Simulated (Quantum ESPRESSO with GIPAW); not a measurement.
# LaF₃: ¹⁹F shift tensor and powder pattern

Fluocerite-(La) (LaF₃) in the trigonal space group P3̄c1. GIPAW with PBEsol, as programmed for Quantum ESPRESSO, gave the shielding tensors, after atoms and cell had been relaxed. The plot shows what one of the F sites, F(3), would give in a powder that doesn't spin, from the shielding tensor alone; couplings to other nuclei are left out, and 2.8 ppm of broadening is added. No reference line is used, so all values count from the isotropic shift.

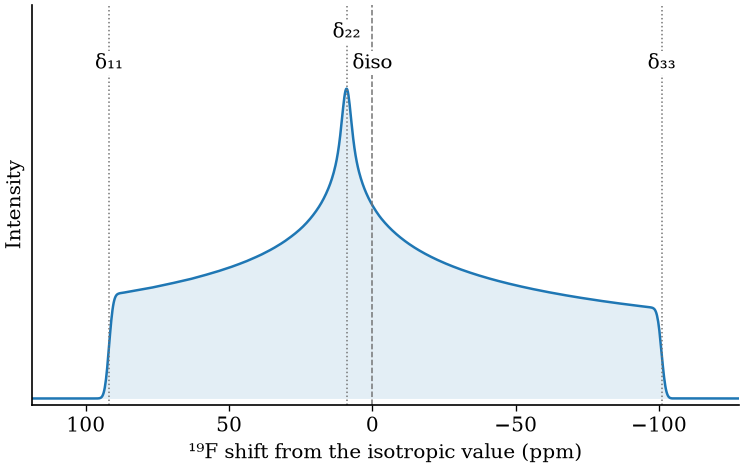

F(3) has four La at 2.44 to 3.01 Å. The pattern's two ends give δ₁₁ = 91.9 ppm and δ₃₃ = −100.9 ppm, its peak δ₂₂ = 9.0 ppm. The span is 192.8 ppm. Fast spinning at the magic angle would gather all this into one line at zero, the mean of the three.

Values given without a source come from calculations.

Measured cost of this study's runs, whether or not they are used above (PBEsol, LaF3, 24 atoms, k-mesh 3×3×2, cutoff 85 Ry), all on 4 MPI ranks of Arm Neoverse V2, shared host:

| program | run | wall time |
| --- | --- | --- |
| Quantum ESPRESSO's pw.x | SCF | 5.6 min |
| Quantum ESPRESSO's gipaw.x | NMR shieldings | 65 min |

Each time is that of one step. Some steps read the files of earlier runs, which need not all be listed here.

[This study's Quantum ESPRESSO runs used a patched development version (8.0dev).]
